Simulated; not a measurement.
Geometry relaxation of ThPt₂B₂C

The run: geometry relaxation of ThPt₂B₂C (6 atoms in the cell). Method and program: DFT PBE, scalar-relativistic, plane waves, PAW, no spin polarisation.

The structure derives from a Materials Project entry. It belongs to a series of runs on one base structure; here: volume 13.458 Å³/atom. Figures and captions count atoms from 1; the log counts them from 0 in places.

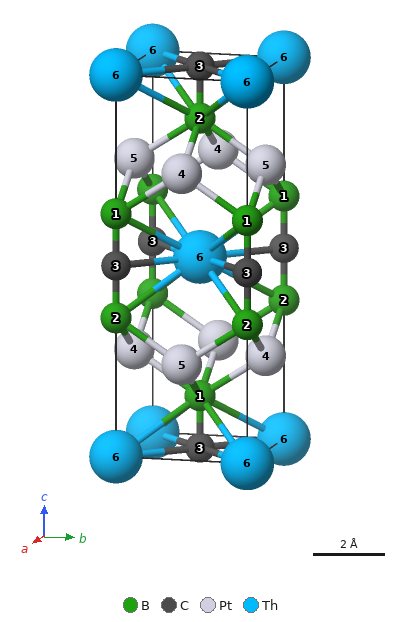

Fig. 1: The starting structure (ball-and-stick view of the cell 2 times as large as that of the calculation, set on its symmetry axes, seen slightly off an axis; atoms are numbered from 1 in the order of the input).

Summary:

```json
{"quantity": "outcome", "value": "converged"}
{"quantity": "space group (tolerance 0.01 Å)", "value": "I4/mmm (139)"}
{"quantity": "electrons treated", "value": "58"}
{"quantity": "free energy", "value": "−38846.3030 eV"}
{"quantity": "Fermi energy", "value": "18.050 eV"}
{"quantity": "gap on the k-point mesh", "value": "none (metallic)"}
{"quantity": "pressure", "value": "−0.41 GPa"}
{"quantity": "final volume", "value": "80.75 Å³"}
{"quantity": "largest force (length of the vector) at the end", "value": "0.001 eV/Å"}
{"quantity": "final cell", "value": "a = 6.110 Å, b = 6.110 Å, c = 6.110 Å, α = 143.36°, β = 143.36°, γ = 52.78°"}
{"quantity": "hardware", "value": "8 threads of Arm Neoverse V1, 24 GiB of memory available, shared host"}
{"quantity": "wall time", "value": "5.7 s (CPU time 40 s)"}
{"quantity": "peak memory", "value": "0.6 GiB"}
```

Notes:

Spin–orbit coupling is left out, which matters for Pt and Th.

Input:
```yaml
crystal:
  lattice:
    - [-1.9205595385, 1.9205595385, 5.4728516327]
    - [1.9205595385, -1.9205595385, 5.4728516327]
    - [1.9205595385, 1.9205595385, -5.4728516327]
  atoms:
    - { symbol: B, position: [0.636434159, 0.636434159, 0.0] }
    - { symbol: B, position: [0.363565841, 0.363565841, 0.0] }
    - { symbol: C, position: [0.5, 0.5, 0.0] }
    - { symbol: Pt, position: [0.25, 0.75, 0.5] }
    - { symbol: Pt, position: [0.75, 0.25, 0.5] }
    - { symbol: Th, position: [0.0, 0.0, 0.0] }
basis:
  ecutwfc: 420
  ecutrho_ratio: 4
kpoints:
  mp_grid: { grid: [8, 8, 8] }
hamiltonian:
  xc: pbe
scf:
  occupations: { method: gaussian, width: 0.05 }
output:
  forces: true
  stress: true
  eigenvalues: true
relax:
  f_tol: 0.01
  max_steps: 40
  cell: { stress_tol: 0.1, fix: [volume] }
```

Launch command:
```bash
dft run input.yaml --threads 8 --pin off --max-ram 12288MiB --backend cpu --events-out ev --progress --plain --runs-dir out
```

Output:
```
basis.fft_grid_basis auto: the FFT boxes are laid along the combinations [[1, 0, 1], [0, 1, 1], [0, 0, 1]] of the cell's own vectors, 3.841, 3.841 and 6.110 Å long. The dense box has 27×27×45 points. Along the cell's own vectors, as sized, it would have 45×45×45, 2.78 times as many. Of the 16 symmetry operations that the crystal satisfies within crystal.symmetry.tolerance (time reversal apart; of a slab, those that keep its plane) the dense box along the cell's own vectors carries 16, and the one as laid loses 12 of those. basis.fft_grid_basis: typed keeps the cell's own vectors: state it where this run's energies or levels are differenced outside the engine with another run's, or held beside a run that keeps those vectors.
Engine: dft, aarch64-unknown-linux-gnu
Pseudopotentials: kind: paw
Pseudopotential: B, paw, valence charge 3, recommended cutoff 420 eV (normal), B.paw
Pseudopotential: C, paw, valence charge 4, recommended cutoff 420 eV (normal), C.paw
Pseudopotential: Pt, paw, valence charge 18, recommended cutoff 420 eV (normal), Pt.paw
Pseudopotential: Th, paw, valence charge 12, recommended cutoff 420 eV (normal), Th.paw
Functional definition: PBE
  parameter kappa = 0.804
  parameter beta = 0.06672455060314922
  exchange = pbe_x(kappa = kappa, mu = beta*pi^2/3)
  correlation = pbe_c(beta = beta)
Crystal: 6 atoms, lattice volume = 80.748 Å³
Basis set: ecut = 420 eV, 1599 PW (Γ), FFT grids on a1+a3, a2+a3, a3, exchange–correlation on 54×54×90 points (8 copies of the dense FFT grid, shifted against one another)
Bands: 35, of which v1, the nominal top of the filled ones, is band 29 counted from 1 (28 counted from 0)
Symmetry: 16 space group operations
Space group: I4/mmm (ITA 139), of the structure as read, at distance tolerance 4.3e-5 Å
k-points: 59 of 512
Non-local potential: B, projectors of the file, l = 0: 2, l = 1: 2, l = 2: 1
Non-local potential: C, projectors of the file, l = 0: 2, l = 1: 2, l = 2: 1
Non-local potential: Pt, projectors of the file, l = 0: 3, l = 1: 2, l = 2: 2, l = 3: 1
Non-local potential: Th, projectors of the file, l = 0: 3, l = 1: 2, l = 2: 2, l = 3: 3
PAW form: soft (Blöchl's): semilocal exchange-correlation on the pseudo side does not see the compensation charge
PAW one-centre angular grid: B, 110 points (default); XC on 64 Gauss nodes
PAW one-centre angular grid: C, 110 points (default); XC on 64 Gauss nodes
PAW one-centre angular grid: Pt, 590 points (default); XC on 64 Gauss nodes
PAW one-centre angular grid: Th, 590 points (default); XC on 64 Gauss nodes
Initial density: superposition of atomic densities (neutral atoms: chi_scale 0, normalization atom), corrected by the library's trained network
Initial wavefunctions: pseudopotential atomic-orbital guess
Functional: x = pbe(κ = 0.804, μ = 0.2195149727645171), c = pbe(β = 0.06672455060314922)
SCF iter   1: F=—  HF=-38846.303145 eV  |F-HF|=—  |Δ(HF+E_count)|=         —  Δρ=5.65e-3  dr2=1.28e-2  ethr=1.77e-3  ⟨swp⟩=5.0  Hψ=7571  notcnv=0
preconditioner: auto → Kerker (q_TF=auto, 2.582 Å⁻¹)  [metal: Δε(μ)=0.018 eV  Ē_g=8.673 eV  σ=0.050 eV  W_gap=0.20  n_scr=24 (ndim 8)  ℏωp=26.1 eV  f_vac=0.000  D(μ)=3.90/eV (n_scr^D=32)]
SCF iter   2: F=—  HF=-38846.303236 eV  |F-HF|=—  |Δ(HF+E_count)|=   9.06e-5  Δρ=3.18e-3  dr2=4.40e-3  ethr=2.22e-5  ⟨swp⟩=1.9  Hψ=3340  notcnv=0  defer=3
SCF iter   3: F=—  HF=-38846.303100 eV  |F-HF|=—  |Δ(HF+E_count)|=   1.36e-4  Δρ=1.03e-3  dr2=1.27e-3  ethr=7.58e-6  ⟨swp⟩=2.0  Hψ=3119  notcnv=0  defer=4
SCF iter   4: F=—  HF=-38846.302956 eV  |F-HF|=—  |Δ(HF+E_count)|=   1.44e-4  Δρ=3.18e-4  dr2=6.61e-5  ethr=2.18e-6  ⟨swp⟩=2.5  Hψ=2820  notcnv=0  defer=3
SCF iter   5: F=—  HF=-38846.302957 eV  |F-HF|=—  |Δ(HF+E_count)|=   1.35e-6  Δρ=7.85e-5  dr2=4.55e-6  ethr=1.14e-7  ⟨swp⟩=2.2  Hψ=2912  notcnv=0  defer=6
SCF iter   6: F=—  HF=-38846.302957 eV  |F-HF|=—  |Δ(HF+E_count)|=   3.67e-7  Δρ=1.97e-5  dr2=5.30e-7  ethr=7.84e-9  ⟨swp⟩=2.5  Hψ=3142  notcnv=0  defer=6
SCF iter   7: F=-38846.302957 eV  HF=-38846.302957 eV  |F-HF|=5.94e-8  |Δ(HF+E_count)|=   1.21e-8  Δρ=5.69e-6  dr2=7.01e-8  ethr=1.72e-10  ⟨swp⟩=9.5  Hψ=8728  notcnv=0
SCF 1 converged in 7 iterations: F = -38846.302957 eV  dr2 = 7.01e-8
  greatest PAW one-centre occupation: 1.000 electrons in one spin orbital (limit 2), on the Pt atom at site 4 (counted from 0), in its partial waves of l = 0
relax step   1: F+E_penalty+E_count = -38846.30295662 eV  Δ(F+E_penalty+E_count) = +0.000e0 eV  max|allowed force component| = 2.005e-2 eV/Å  Δτ_max = 0.0000 Å  P = -0.428 GPa  Ω = 80.748 Å³  fix = [volume]  reactions: volume -0.428 GPa  (7 SCF iters, dr2 threshold 1.00e-7 eV, accepted)
Initial density: handed on by an earlier stage of this run
Initial wavefunctions: those handed on with the density
iter 1 solved again at ethr=1.20e-8 eV; its pass at ethr=3.10e-3 eV (dr2=6.95e-6 eV) is discarded
SCF iter   1: F=—  HF=-38846.302967 eV  |F-HF|=—  |Δ(HF+E_count)|=         —  Δρ=8.97e-5  dr2=6.27e-6  ethr=1.20e-8  ⟨swp⟩=2.1  Hψ=9361  notcnv=0
preconditioner: auto → Kerker (q_TF=auto, 2.582 Å⁻¹)  [metal: Δε(μ)=0.013 eV  Ē_g=8.676 eV  σ=0.050 eV  W_gap=0.14  n_scr=24 (ndim 8)  ℏωp=26.1 eV  f_vac=0.000  D(μ)=4.07/eV (n_scr^D=32)]
SCF iter   2: F=—  HF=-38846.302969 eV  |F-HF|=—  |Δ(HF+E_count)|=   2.05e-6  Δρ=3.64e-5  dr2=7.05e-7  ethr=1.08e-8  ⟨swp⟩=2.0  Hψ=3062  notcnv=0
SCF iter   3: F=—  HF=-38846.302969 eV  |F-HF|=—  |Δ(HF+E_count)|=   1.45e-7  Δρ=1.09e-5  dr2=4.74e-8  ethr=1.22e-9  ⟨swp⟩=2.0  Hψ=3065  notcnv=0
SCF iter   4: F=-38846.302969 eV  HF=-38846.302969 eV  |F-HF|=1.05e-8  |Δ(HF+E_count)|=   5.78e-9  Δρ=3.56e-6  dr2=1.39e-8  ethr=4.33e-11  ⟨swp⟩=4.4  Hψ=6918  notcnv=0
SCF 2 converged in 4 iterations: F = -38846.302969 eV  dr2 = 1.39e-8
relax step   2: F+E_penalty+E_count = -38846.30296875 eV  Δ(F+E_penalty+E_count) = -1.213e-5 eV  max|allowed force component| = 1.153e-2 eV/Å  Δτ_max = 0.0005 Å  P = -0.422 GPa  Ω = 80.748 Å³  energy of the carried Pulay correction = -3.957e-17 eV  fix = [volume]  reactions: volume -0.422 GPa  (4 SCF iters, dr2 threshold 2.51e-8 eV, accepted)
iter 1 solved again at ethr=1.41e-8 eV; its pass at ethr=3.10e-3 eV (dr2=8.19e-6 eV) is discarded
SCF iter   1: F=—  HF=-38846.302973 eV  |F-HF|=—  |Δ(HF+E_count)|=         —  Δρ=9.98e-5  dr2=8.06e-6  ethr=1.41e-8  ⟨swp⟩=1.2  Hψ=8460  notcnv=0
preconditioner: auto → Kerker (q_TF=auto, 2.582 Å⁻¹)  [metal: Δε(μ)=0.016 eV  Ē_g=8.675 eV  σ=0.050 eV  W_gap=0.18  n_scr=24 (ndim 8)  ℏωp=26.1 eV  f_vac=0.000  D(μ)=4.04/eV (n_scr^D=32)]
SCF iter   2: F=—  HF=-38846.302974 eV  |F-HF|=—  |Δ(HF+E_count)|=   1.63e-6  Δρ=4.46e-5  dr2=1.18e-6  ethr=1.39e-8  ⟨swp⟩=2.0  Hψ=3049  notcnv=0
SCF iter   3: F=—  HF=-38846.302974 eV  |F-HF|=—  |Δ(HF+E_count)|=   3.16e-7  Δρ=1.12e-5  dr2=6.93e-8  ethr=2.03e-9  ⟨swp⟩=2.0  Hψ=3068  notcnv=0
SCF iter   4: F=—  HF=-38846.302974 eV  |F-HF|=—  |Δ(HF+E_count)|=   1.83e-8  Δρ=3.97e-6  dr2=1.98e-8  ethr=1.43e-11  ⟨swp⟩=5.0  Hψ=7797  notcnv=0
SCF iter   5: F=-38846.302974 eV  HF=-38846.302974 eV  |F-HF|=1.31e-10  |Δ(HF+E_count)|=   2.38e-9  Δρ=1.04e-6  dr2=7.75e-10  ethr=1.43e-11  ⟨swp⟩=4.0  Hψ=6450  notcnv=0
SCF 3 converged in 5 iterations: F = -38846.302974 eV  dr2 = 7.75e-10
relax step   3: F+E_penalty+E_count = -38846.30297392 eV  Δ(F+E_penalty+E_count) = -5.171e-6 eV  max|allowed force component| = 1.067e-3 eV/Å  Δτ_max = 0.0005 Å  P = -0.412 GPa  Ω = 80.748 Å³  energy of the carried Pulay correction = -3.957e-17 eV  fix = [volume]  reactions: volume -0.412 GPa  (5 SCF iters, dr2 threshold 8.31e-9 eV, accepted)
Initial wavefunctions: pseudopotential atomic-orbital guess (no wavefunctions were taken with the density)
iter 1 solved again at ethr=6.83e-8 eV; its pass at ethr=3.10e-3 eV (dr2=3.96e-5 eV) is discarded
SCF iter   1: F=—  HF=-38846.302963 eV  |F-HF|=—  |Δ(HF+E_count)|=         —  Δρ=1.50e-6  dr2=1.01e-9  ethr=6.83e-8  ⟨swp⟩=4.2  Hψ=13670  notcnv=0
eigensolver tolerance schedule: the retry pair's looser diagonalisation over-reported the residual by 39248.61 of it (diagonalisation noise at 6.43 of the residual, at the tolerance the schedule requests for it); recorded, not acted on — ethr = c·dr2/N_el stays at c = 1.0e-1
preconditioner: auto → Kerker (q_TF=auto, 2.582 Å⁻¹)  [metal: Δε(μ)=0.015 eV  Ē_g=8.675 eV  σ=0.050 eV  W_gap=0.17  n_scr=24 (ndim 8)  ℏωp=26.1 eV  f_vac=0.000  D(μ)=4.05/eV (n_scr^D=32)]
SCF iter   2: F=—  HF=-38846.302968 eV  |F-HF|=—  |Δ(HF+E_count)|=   5.36e-6  Δρ=7.33e-7  dr2=5.13e-10  ethr=1.74e-12  ⟨swp⟩=4.1  Hψ=6163  notcnv=0
SCF iter   3: F=-38846.302968 eV  HF=-38846.302968 eV  |F-HF|=4.37e-11  |Δ(HF+E_count)|=  7.28e-12  Δρ=4.08e-7  dr2=1.56e-10  ethr=1.00e-12  ⟨swp⟩=5.6  Hψ=8379  notcnv=0
SCF 4 converged in 3 iterations: F = -38846.302968 eV  dr2 = 1.56e-10
relax step   4: F+E_penalty+E_count = -38846.30296788 eV  Δ(F+E_penalty+E_count) = +6.045e-6 eV  max|allowed force component| = 1.076e-3 eV/Å  Δτ_max = 0.0000 Å  P = -0.412 GPa  Ω = 80.748 Å³  fix = [volume]  reactions: volume -0.412 GPa  stress off target by 1.60e-3 GPa on what of the cell is left free  SCF on the basis re-selected at this cell (its energy is not comparable with the rows above)  (3 SCF iters)
```

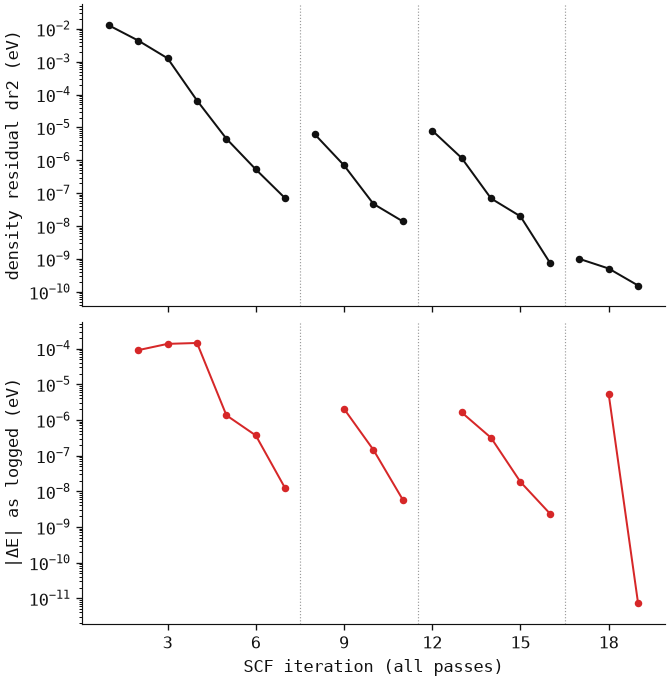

Fig. 2: Convergence of the self-consistent field: density residual dr2 and size of the energy change against the SCF iteration. The dotted lines part the SCF passes of the relaxation: geometry steps, rejected trials and re-solves on a re-selected basis. The passes take 7, 4, 5 and 3 iterations.

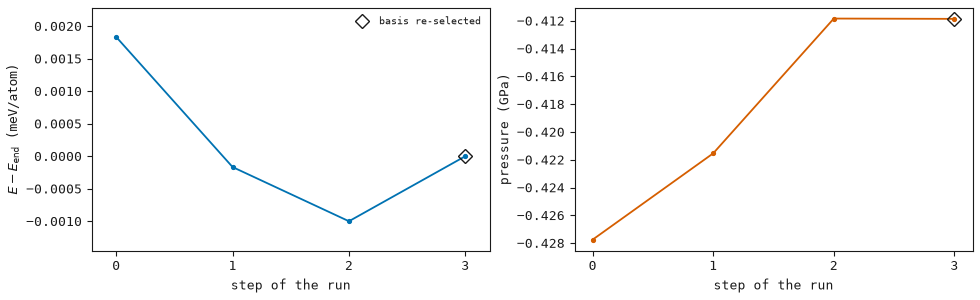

Fig. 3: Progress of the relaxation, step by step (the first geometry is step 0 here and step 1 in the log). The atoms keep their places (all moves are under 0.005 Å). The cell stays as it was. The space group stays I4/mmm (No. 139). Over 2 geometry steps the energy falls by next to nothing (0.0 meV per atom). Largest force component: 0.02 eV/Å at the start, 0.0011 eV/Å at the end. Pressure: −0.43 GPa at the start and −0.41 GPa at the end. A last SCF at the same geometry on a re-selected plane-wave basis shifts the energy by +0.0 meV per atom. (Atoms are counted from 1 in the order of the input.)

```
basis re-selected at this cell: Δ(F+E_penalty+E_count) = +6.045e-6 eV, ΔP = -0.000 GPa vs the last step (what re-selecting the basis moved, of the pressure what is left beyond the Pulay correction that the steps carried, after the strain that the cell walked since its last selection, with what the two solves' SCF thresholds leave and, on support functions, any second-order correction that the steps lacked; it is no measure of the basis error at this ecutwfc). This SCF's stress stands 1.60e-3 GPa from its target on what of the cell is left free (relax.cell.stress_tol is 1.00e-1 GPa) and its largest allowed force component is 1.08e-3 eV/Å (relax.f_tol is 1.00e-2 eV/Å): within both
SCF converged after 3 iterations
Free energy (F): -38846.302968 eV
Harris-Foulkes:  -38846.302968 eV  (|F-HF|=4.37e-11)
Internal energy: -38846.297909 eV  (E = F + TS)
E sigma→0 (E₀):  -38846.300438 eV
Entropy (-TS):   -0.005059 eV (-0.843 meV/atom)
Fermi energy:    18.050427 eV
--- Per-component energies (eV) ---
  E_band       = -348.689910
  E_kinetic    = 1687.797784
  E_local      = -5011.718587  (includes V_loc(G=0)·N_el)
  E_nonlocal   = 603.963490
  E_hartree    = 1964.232587
  E_xc         = -1027.356374
  E_vxc        = -922.626774  (∫ρ·V_xc dr)
  E_paw        = -31211.971471  (= ΣΔE_a)
  E_vpaw       = -634.571438  (= ΣTr[D̂ρ^β])
  E_aug_tail   = 0.000364  (compensation charges beyond the density's cutoff)
  E_ewald      = -5851.245701
  E_smearing   = -0.005059  (= −TS)
  E_closure    = -0.000000  (closes the sum)
  Σ components = -38846.302968   (vs F -38846.302968, Δ=0.00e0)
--- Forces (eV/Å), atoms counted from 1 ---
  atom   1  B      0.00000000     0.00000000     0.00107555
  atom   2  B      0.00000000     0.00000000    -0.00107555
  atom   3  C     -0.00000000     0.00000000     0.00000000
  atom   4  Pt     0.00000000    -0.00000000     0.00000000
  atom   5  Pt     0.00000000    -0.00000000     0.00000000
  atom   6  Th     0.00000000     0.00000000     0.00000000
  max |Σ_I F_I| component: 1.08e-18 eV/Å
--- Stress (GPa, compression-positive) ---
       -0.411062       0.000000      -0.000000
        0.000000      -0.411062       0.000000
        0.000000       0.000000      -0.413458
  P = ⅓ Tr σ = -0.4119 GPa (-4.119 kbar)
--- Band table (eV; the first three rows and the last of 59) ---
  k-point 0: bands = ["-81.2389", "-81.2085", "-35.6393", "-35.6393", "-35.3739", "-35.3557", "-35.3557", "-35.3114", "-21.4916", "0.3969", "0.7134", "0.7134", "4.4802", "8.0259", "8.6584", "11.1738", "11.5537", "12.0083", "12.0083", "13.5335", "14.6732", "14.6732", "14.7161", "15.8373", "15.8373", "16.4970", "16.6617", "16.7110", "16.7110", "17.9496", "18.0615", "20.1793", "20.4174", "20.4918", "20.7608"]
  k-point 1: bands = ["-81.2367", "-81.2107", "-35.6444", "-35.5944", "-35.4031", "-35.3693", "-35.3518", "-35.3159", "-21.4811", "0.4328", "0.4474", "0.6037", "4.9934", "8.3870", "8.7051", "11.2641", "11.4667", "11.9745", "12.2686", "13.5115", "13.8991", "14.2923", "14.9323", "15.2086", "15.5250", "15.8564", "16.2068", "16.7697", "17.5131", "18.1335", "18.3063", "20.2939", "20.3946", "20.5170", "20.5461"]
  k-point 2: bands = ["-81.2313", "-81.2161", "-35.6569", "-35.5166", "-35.4853", "-35.3581", "-35.3423", "-35.3267", "-21.4561", "0.0863", "0.3502", "0.5152", "5.5833", "8.7668", "9.2052", "11.1282", "11.7690", "12.4829", "12.5606", "12.9520", "13.3765", "13.5613", "14.2235", "15.1418", "15.1728", "15.4432", "15.8883", "16.6264", "17.6188", "18.5263", "18.8872", "20.2683", "20.2998", "20.4636", "20.5245"]
  k-point 58: bands = ["-81.2389", "-81.2085", "-35.6392", "-35.6392", "-35.3741", "-35.3557", "-35.3557", "-35.3114", "-21.4902", "0.2681", "0.7239", "0.7239", "4.7487", "7.4565", "9.7154", "10.6760", "11.5553", "11.8924", "11.8924", "13.8716", "13.8716", "14.1054", "14.9127", "15.0532", "16.1621", "16.1621", "16.5000", "18.0615", "18.3572", "18.7664", "18.7664", "19.4165", "20.4339", "20.5001", "21.0001"]
--- Relaxed structure (3 steps of the walk, 3 accepted, 1 SCFs on fresh bases) ---
  F+E_penalty+E_count = -38846.30296788 eV   max|allowed force component| = 1.076e-3 eV/Å   (the final SCF, on the basis selected at the relaxed cell)
  cell:  # Å, volume = 80.7475 Å³
    - [-1.920441749466764, 1.920441749466764, 5.473523000808285]
    - [1.920441749466764, -1.920441749466764, 5.473523000808285]
    - [1.920441749466764, 1.920441749466764, -5.473523000808285]
  atoms:
    - { symbol: B, position: [0.6363432202342836, 0.6363432202342836, 1.2359682217787873e-35] }
    - { symbol: B, position: [0.3636567797657164, 0.3636567797657164, 6.780589452133782e-36] }
    - { symbol: C, position: [0.5, 0.5, 2.2937488477415115e-35] }
    - { symbol: Pt, position: [0.25, 0.75, 0.5] }
    - { symbol: Pt, position: [0.75, 0.25, 0.5] }
    - { symbol: Th, position: [-1.6508794154151958e-21, -1.6508794154151903e-21, 3.256150002649122e-36] }
```

Trajectory as extended XYZ (Å, eV, eV/Å), 4 frames, from step=1 to step=4:
```
6
Lattice="-1.9206 1.9206 5.4729 1.9206 -1.9206 5.4729 1.9206 1.9206 -5.4729" Properties=species:S:1:pos:R:3:forces:R:3 step=1 energy=-38846.30296 pressure_GPa=-0.43
B     0.0000    0.0000    6.9662    0.0000   0.0000  -0.0201
B     0.0000    0.0000    3.9795    0.0000   0.0000   0.0201
C     0.0000    0.0000    5.4729    0.0000   0.0000   0.0000
Pt    1.9206    0.0000    2.7364    0.0000   0.0000   0.0000
Pt    0.0000    1.9206    2.7364    0.0000   0.0000   0.0000
Th    0.0000    0.0000    0.0000    0.0000   0.0000   0.0000
6
Lattice="-1.9205 1.9205 5.4735 1.9205 -1.9205 5.4735 1.9205 1.9205 -5.4735" Properties=species:S:1:pos:R:3:forces:R:3 step=2 energy=-38846.30297 pressure_GPa=-0.42
B     0.0000    0.0000    6.9665    0.0000   0.0000  -0.0115
B     0.0000    0.0000    3.9804    0.0000   0.0000   0.0115
C     0.0000    0.0000    5.4735    0.0000   0.0000   0.0000
Pt    1.9205    0.0000    2.7367    0.0000   0.0000   0.0000
Pt    0.0000    1.9205    2.7367    0.0000   0.0000   0.0000
Th    0.0000    0.0000    0.0000    0.0000   0.0000   0.0000
6
Lattice="-1.9204 1.9204 5.4735 1.9204 -1.9204 5.4735 1.9204 1.9204 -5.4735" Properties=species:S:1:pos:R:3:forces:R:3 step=3 energy=-38846.30297 pressure_GPa=-0.41
B     0.0000    0.0000    6.9661    0.0000   0.0000   0.0011
B     0.0000    0.0000    3.9810    0.0000   0.0000  -0.0011
C     0.0000    0.0000    5.4735    0.0000   0.0000   0.0000
Pt    1.9204    0.0000    2.7368    0.0000   0.0000   0.0000
Pt    0.0000    1.9204    2.7368    0.0000   0.0000   0.0000
Th    0.0000    0.0000    0.0000    0.0000   0.0000   0.0000
6
Lattice="-1.9204 1.9204 5.4735 1.9204 -1.9204 5.4735 1.9204 1.9204 -5.4735" Properties=species:S:1:pos:R:3:forces:R:3 step=4 energy=-38846.30297 pressure_GPa=-0.41
B     0.0000    0.0000    6.9661    0.0000   0.0000   0.0011
B     0.0000    0.0000    3.9810    0.0000   0.0000  -0.0011
C     0.0000    0.0000    5.4735    0.0000   0.0000   0.0000
Pt    1.9204    0.0000    2.7368    0.0000   0.0000   0.0000
Pt    0.0000    1.9204    2.7368    0.0000   0.0000   0.0000
Th    0.0000    0.0000    0.0000    0.0000   0.0000   0.0000
```

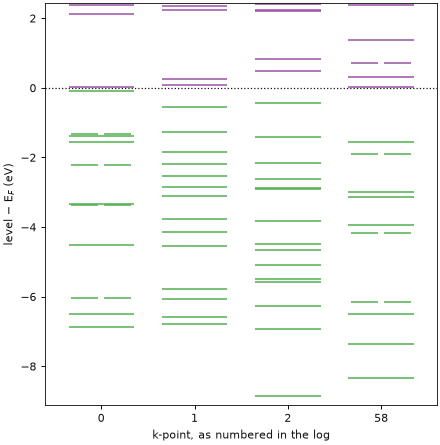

Fig. 4: Kohn–Sham levels near the Fermi level (dotted) at the few k-points that the log prints; levels within 0.02 eV of each other stand side by side. The system is metallic on the full mesh.
